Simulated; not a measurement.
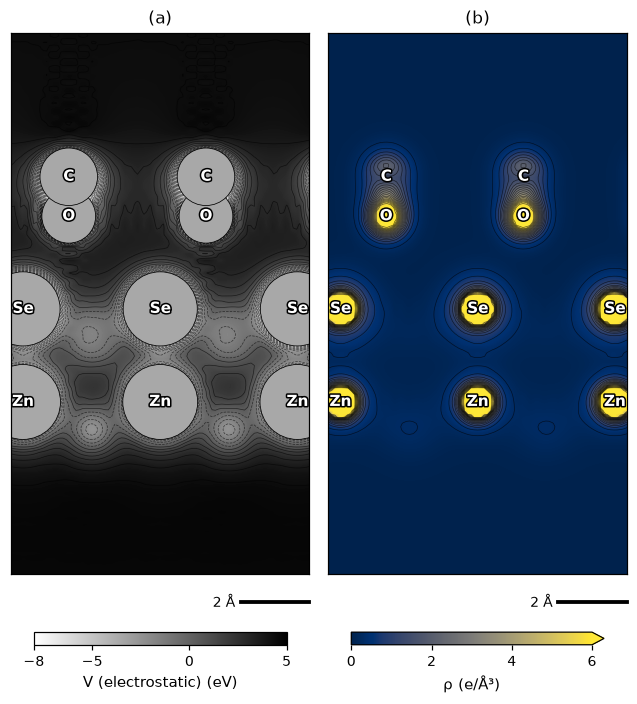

The picture shows: Zn2CSe2O (slab). (a) electrostatic potential (local pseudopotential plus Hartree) felt by an electron; (b) valence charge density (pseudo) on the (100) plane of the calculation cell, a cut from vacuum to vacuum. Grey discs cover the atomic cores in the potential map.

Not relaxed (largest force 1.8 eV/Å); PAW files of the earlier set (soft_1).

Computed with DFT PBE+D3(BJ), scalar-relativistic, plane waves, PAW.

Core electrons are frozen (PAW), and the valence fields are smoothed inside the atomic spheres.

Input file:

```
crystal:
  lattice:
    - [3.9986843265, 0.0, 0.0]
    - [-1.9993421632, 3.4629622084, 0.0]
    - [0.0, 0.0, 22.2791233801]
  atoms:
    - { symbol: Se, position: [0.0, 0.0, 0.1795402778] }
    - { symbol: Zn, position: [0.3333333333, 0.6666666667, 0.2161767292] }
    - { symbol: Se, position: [0.3333333333, 0.6666666667, 0.3379452257] }
    - { symbol: Zn, position: [0.6666666667, 0.3333333333, 0.304852911] }
    - { symbol: O, position: [0.3333333333, 1.0, 0.4591349132] }
    - { symbol: C, position: [0.3333333333, 1.0, 0.5107527431] }
basis:
  ecutwfc: 420
kpoints:
  mp_grid: { grid: [9, 9, 1] }
hamiltonian:
  xc: pbe
  pseudopotentials: { kind: paw, paw: { folder: soft_1 } }
  dispersion: d3bj
scf:
  occupations: { method: gaussian, width: 0.05 }
output:
  forces: true
  eigenvalues: true
  write_density: true
  write_potential: true
  elf: true
  volumetric_format: npy
efield:
  axis: 3
  dipole_correction: true
  ramp_width: 0.04
```

Command:

```sh
dft run input.yaml --threads 1 --pin off --max-ram 3072MiB --backend cpu --events-out ev --progress --plain --runs-dir out
```

Question: Read the bonding off the picture.

Answer: Atoms in the plane: Zn, Se, O and C. C–O (1.15 Å): ρ at the midpoint is about 4 e/Å³. Zn–Se (2.71 Å): ρ at the midpoint is about 0.34 e/Å³, with its minimum of 0.21 e/Å³ about 1.2 Å from Zn. The density dies away to nearly zero in the vacuum. Outside the cores the potential energy rises away from the atoms and is highest in the vacuum; its zero is arbitrary.

Question: Metal or insulator at this level of theory?

Answer: It is gapped, with a Kohn–Sham gap of 1.3 eV on the k-point mesh (the band edges may lie off the mesh, which would make the gap smaller).

Time and hardware: the PBE+D3(BJ) single point behind this (6 atoms in its input) needed 52 s (wall time) on one thread of Intel Xeon Platinum 8488C (Sapphire Rapids), with a peak memory of 0.71 GiB. The host was shared with other jobs. The program was a development build.
